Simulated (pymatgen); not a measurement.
# Which form of Li₂TiO₃?

Li₂TiO₃ is shown here in two structures: orthorhombic Immm with a = 2.947 Å, b = 3.987 Å and c = 9.073 Å, and triclinic P1̄ with a = 5.038 Å, b = 5.087 Å, c = 7.623 Å, α = 70.8°, β = 89.6° and γ = 61.9°; both cells were computed by DFT. Both are simulations from the crystal structure: Mo Kα radiation (0.7107 Å), from 1° to 19°, kinematic theory, the atoms at rest. Lines under 2 % of the strongest are left out.

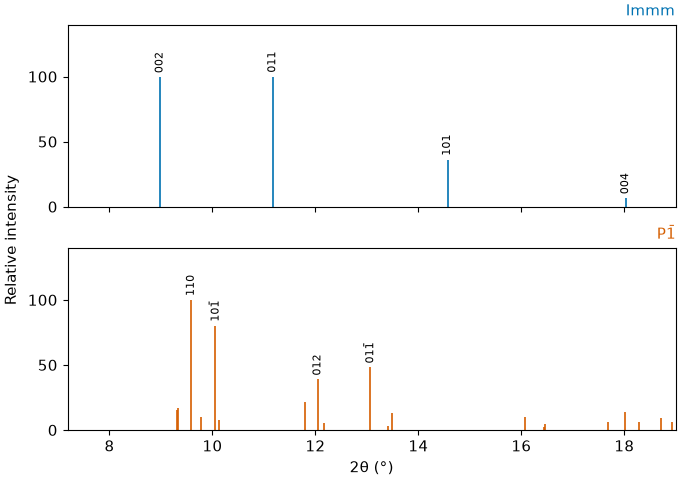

A line at 11.17° (100 %) points to Immm: P1̄ has none within 0.6° of it. A line at 9.59° (100 %) points to P1̄: Immm has none within 0.6° of it. Both take about 8.9 Å³ an atom, so the density would hardly tell them apart. The simulation doesn't tell which of the two is stable.

Wall times of the underlying runs (pymatgen, X-ray powder pattern, Li2TiO3): 2 runs, 1.5 s each, on 1 thread of Arm Neoverse V1, shared host.
